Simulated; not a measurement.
**Run report: Be, field-gradient calculation**

- system: Be (R-3m, 1 atom in the cell)
- method: DFT, PBE, PAW with the program's default frozen-core files, scalar-relativistic, no spin polarisation

The structure derives from a Materials Project entry. It belongs to a series of runs on one base structure; here: equal xy, yz and zx shear strains of +3 %, PAW files. Figures and captions count atoms from 1; the log counts them from 0 in places.

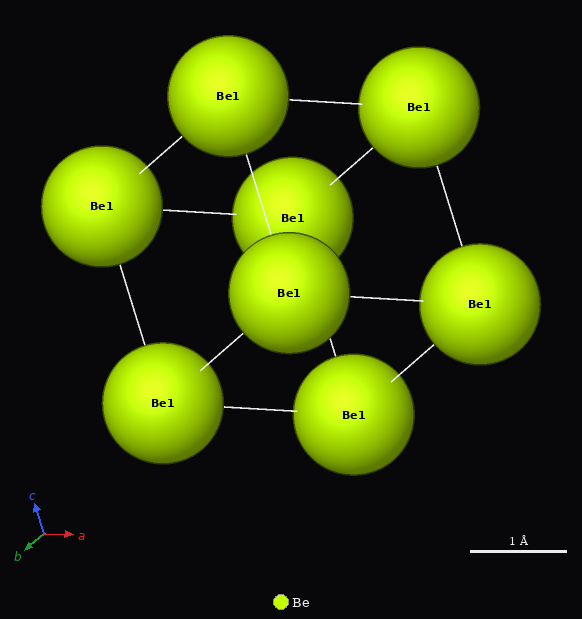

Fig. 1: The input geometry (spheres-only view of the cell of the calculation, seen at an oblique angle; atoms are numbered from 1 in the order of the input).

## Input file
```yaml
crystal:
  lattice:
    - [-1.2155273228, 1.2531209513, 1.2531209513]
    - [1.2531209513, -1.2155273228, 1.2531209513]
    - [1.2531209513, 1.2531209513, -1.2155273228]
  atoms:
    - { symbol: Be, position: [0.0, 0.0, 0.0] }
kpoints:
  mp_grid: { grid: [23, 23, 23] }
scf:
  occupations: { method: fermi_dirac, width: 0.03 }
hamiltonian:
  xc: pbe
  pseudopotentials: { kind: paw }
output:
  forces: true
  stress: true
  eigenvalues: true
  efg: { contact_densities: true }
  write_density: true
  write_potential: true
  elf: true
  volumetric_format: npy
```

Run as:
```bash
dft run input.yaml --threads 1 --pin off --max-ram 3072MiB --backend cpu --events-out ev --progress --plain --runs-dir out
```

## Log
```
Engine: dft, aarch64-unknown-linux-gnu
Pseudopotentials: kind: paw
Pseudopotential: Be, paw, valence charge 2, recommended cutoff 420 eV (normal), Be.paw
Functional definition: PBE
  parameter kappa = 0.804
  parameter beta = 0.06672455060314922
  exchange = pbe_x(kappa = kappa, mu = beta*pi^2/3)
  correlation = pbe_c(beta = beta)
Crystal: 1 atoms, lattice volume = 7.866 Å³
Basis set: ecut = 420 eV, 153 PW (Γ), exchange–correlation on 30×30×30 points (8 copies of the dense FFT grid, shifted against one another)
Bands: 5, of which v1, the nominal top of the filled ones, is band 1 counted from 1 (0 counted from 0)
Symmetry: 12 space group operations
Space group: R-3m (ITA 166), of the structure as read, at distance tolerance 2.0e-5 Å
k-points: 1156 of 12167
Non-local potential: Be, projectors of the file, l = 0: 2, l = 1: 2, l = 2: 1
PAW form: soft (Blöchl's): semilocal exchange-correlation on the pseudo side does not see the compensation charge
PAW one-centre angular grid: Be, 110 points (default); XC on 64 Gauss nodes
Initial density: superposition of atomic densities (neutral atoms: chi_scale 0, normalization atom), corrected by the library's trained network
Initial wavefunctions: pseudopotential atomic-orbital guess
Functional: x = pbe(κ = 0.804, μ = 0.2195149727645171), c = pbe(β = 0.06672455060314922)
SCF iter   1: F=—  HF=-92.649727 eV  |F-HF|=—  |Δ(HF+E_count)|=         —  Δρ=5.33e-4  dr2=9.06e-6  ethr=1.77e-3  ⟨swp⟩=4.4  Hψ=54771  notcnv=0
preconditioner: auto → none  [metal: Δε(μ)=0.004 eV  Ē_g=18.929 eV  σ=0.030 eV  W_gap=0.03  n_scr=0 (ndim 8)  ℏωp=18.7 eV  f_vac=0.000  D(μ)=0.20/eV (n_scr^D=0)]
SCF iter   2: F=—  HF=-92.649759 eV  |F-HF|=—  |Δ(HF+E_count)|=   3.29e-5  Δρ=2.70e-4  dr2=2.35e-6  ethr=4.53e-7  ⟨swp⟩=1.9  Hψ=16057  notcnv=0
iter 3 did not close the SCF: its close was put off for the readings that it lacked (scf_convergence_deferred on its scf_iter line)
SCF iter   3: F=-92.649745 eV  HF=-92.649745 eV  |F-HF|=8.12e-10  |Δ(HF+E_count)|=   1.44e-5  Δρ=7.55e-6  dr2=2.23e-9  ethr=1.17e-7  ⟨swp⟩=1.2  Hψ=6231  notcnv=0
iter 4 did not close the SCF: its close was put off for the readings that it lacked (scf_convergence_deferred on its scf_iter line)
SCF iter   4: F=-92.649745 eV  HF=-92.649745 eV  |F-HF|=5.90e-11  |Δ(HF+E_count)|=   4.50e-9  Δρ=2.31e-6  dr2=1.42e-10  ethr=1.11e-10  ⟨swp⟩=1.8  Hψ=7048  notcnv=0
iter 5 did not close the SCF: its close was put off for the readings that it lacked (scf_convergence_deferred on its scf_iter line)
SCF iter   5: F=-92.649745 eV  HF=-92.649745 eV  |F-HF|=5.12e-13  |Δ(HF+E_count)|=  6.57e-11  Δρ=2.47e-7  dr2=2.04e-12  ethr=7.12e-12  ⟨swp⟩=2.0  Hψ=7210  notcnv=0
SCF iter   6: F=-92.649745 eV  HF=-92.649745 eV  |F-HF|=5.68e-14  |Δ(HF+E_count)|=  5.40e-13  Δρ=4.08e-8  dr2=5.27e-14  ethr=1.00e-12  ⟨swp⟩=2.9  Hψ=16409  notcnv=0
SCF 1 converged in 6 iterations: F = -92.649745 eV  dr2 = 5.27e-14
  greatest PAW one-centre occupation: 0.349 electrons in one spin orbital (limit 2), on the Be atom at site 0 (counted from 0), in its partial waves of l = 0
SCF converged after 6 iterations
Free energy (F): -92.649745 eV
Harris-Foulkes:  -92.649745 eV  (|F-HF|=5.68e-14)
Internal energy: -92.649126 eV  (E = F + TS)
E sigma→0 (E₀):  -92.649436 eV
Entropy (-TS):   -0.000619 eV (-0.619 meV/atom)
Fermi energy:    9.048139 eV
--- Per-component energies (eV) ---
  E_band       = 6.303484
  E_kinetic    = 21.209976
  E_local      = 2.986210  (includes V_loc(G=0)·N_el)
  E_nonlocal   = 4.313874
  E_hartree    = 0.020391
  E_xc         = -19.809913
  E_vxc        = -20.841796  (∫ρ·V_xc dr)
  E_paw        = -59.552563  (= ΣΔE_a)
  E_vpaw       = -1.405561  (= ΣTr[D̂ρ^β])
  E_aug_tail   = -0.000001  (compensation charges beyond the density's cutoff)
  E_ewald      = -41.817100
  E_smearing   = -0.000619  (= −TS)
  E_closure    = -0.000000  (closes the sum)
  Σ components = -92.649745   (vs F -92.649745, Δ=0.00e0)
--- Forces (eV/Å), atoms counted from 1 ---
  atom   1  Be     0.00000000    -0.00000000    -0.00000000
  max |Σ_I F_I| component: 2.57e-34 eV/Å
--- Stress (GPa, compression-positive) ---
       -0.364316      -5.591861      -5.591861
       -5.591861      -0.364316      -5.591861
       -5.591861      -5.591861      -0.364316
  P = ⅓ Tr σ = -0.3643 GPa (-3.643 kbar)
--- PAW observables at the nuclei: V_zz in 10²¹ V/m², potentials from the cell's mean, atoms counted from 1 ---
  atom   1  Be V_zz =    +0.073522   η = 0.0000   by run symmetry: allowed
            electrostatic potential = -242.545163 V   contact ρ = 238.377244 e/Å³
--- Band table (eV; the first three rows and the last of 1156) ---
  k-point 0: bands = ["-3.2028", "27.5706", "28.7143", "28.7143", "38.9982"]
  k-point 1: bands = ["-3.1383", "27.3038", "28.3423", "28.6218", "38.1992"]
  k-point 2: bands = ["-2.9449", "26.3886", "27.4662", "28.3539", "36.7221"]
  k-point 1155: bands = ["12.4872", "12.8441", "13.3617", "18.9099", "19.3550"]
```

## File rho_z.tsv
```
# z_ang	rho[e/angstrom^3]
# format = dft-planar-average/11
# lattice	-1.215527323	1.253120951	1.253120951
# lattice	1.253120951	-1.215527323	1.253120951
# lattice	1.253120951	1.253120951	-1.215527323
# sites	1
# site	4	0.000000000	0.000000000	0.000000000
0.000000	2.453376e-1
0.143266	2.469242e-1
0.286531	2.507929e-1
0.429797	2.549392e-1
0.573062	2.576483e-1
0.716328	2.584570e-1
0.859593	2.580491e-1
1.002859	2.574851e-1
1.146125	2.574851e-1
1.289390	2.580491e-1
1.432656	2.584570e-1
1.575921	2.576483e-1
1.719187	2.549392e-1
1.862453	2.507929e-1
2.005718	2.469242e-1
```

## File v_z.tsv
```
# z_ang	v_es[eV]	v_tot[eV]
# format = dft-planar-average/11
# xc	pbe
# density_cutoff_ev	1680
# datasets	Be=:simpson_from_first_knot:soft
# lattice	-1.215527323	1.253120951	1.253120951
# lattice	1.253120951	-1.215527323	1.253120951
# lattice	1.253120951	1.253120951	-1.215527323
# sites	1
# site	4	0.000000000	0.000000000	0.000000000
0.000000	-5.457272e0	-1.681607e1
0.143266	-4.862443e0	-1.613492e1
0.286531	-3.237125e0	-1.427518e1
0.429797	-9.446751e-1	-1.164104e1
0.573062	1.607518e0	-8.868611e0
0.716328	3.949758e0	-6.528338e0
0.859593	5.541977e0	-4.943805e0
1.002859	6.204619e0	-4.267240e0
1.146125	6.204619e0	-4.267240e0
1.289390	5.541977e0	-4.943805e0
1.432656	3.949758e0	-6.528338e0
1.575921	1.607518e0	-8.868611e0
1.719187	-9.446751e-1	-1.164104e1
1.862453	-3.237125e0	-1.427518e1
2.005718	-4.862443e0	-1.613492e1
```

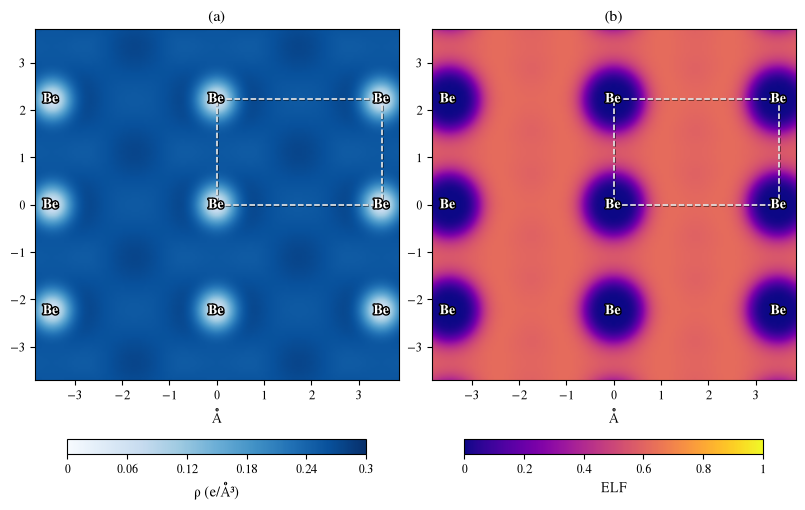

Fig. 2: (a) valence pseudo-density; (b) electron localisation function on the (100) plane of the conventional cell. The section cuts through Be sites. Be–Be (2.24 Å): ρ at the midpoint is about 0.25 e/Å³; the ELF is about 0.55 at the midpoint, which marks metallic bonding. Away from the nuclei the density in this plane falls to 0.25 e/Å³ at its lowest. The fields are those of the smooth PAW valence density.

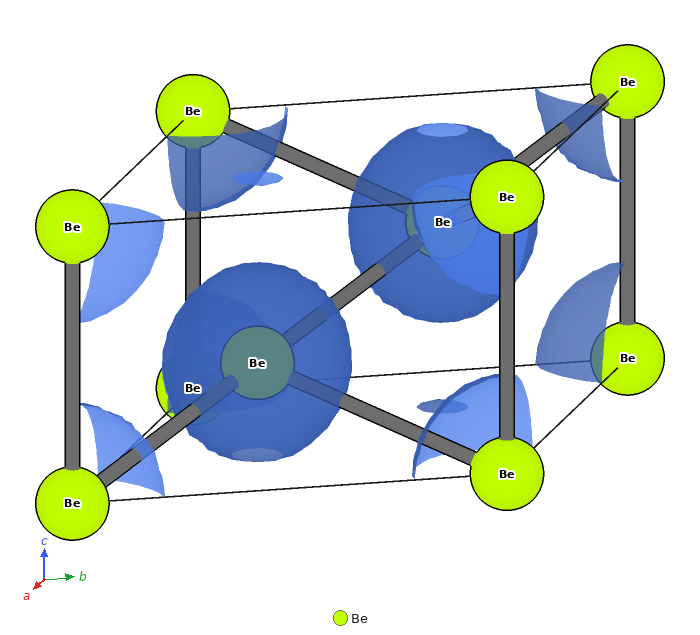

Fig. 3: Isosurface of the ELF at 0.4 (blue), seen slightly off an axis. Only the valence region is drawn (cores and ρ < 0.01 e/Å³ removed). Sticks mark near contacts. The outline is the cell set on symmetry axes. Values along the shortest contacts: Be–Be (2.15 Å): the ELF peaks at about 0.60 between the atoms.

## Key numbers

- outcome: converged
- space group (tolerance 0.01 Å): R-3m (166)
- electrons treated: 2
- free energy: −92.6497 eV
- Fermi energy: 9.048 eV
- pressure: −0.36 GPa
- field gradient V_zz (10²¹ V/m²): Be 0.0735
- largest force (length of the vector): under 0.001 eV/Å
- hardware: 1 thread of Arm Neoverse V2, 24 GiB of memory available, shared host
- wall time: 5.6 s
- peak memory: 0.35 GiB
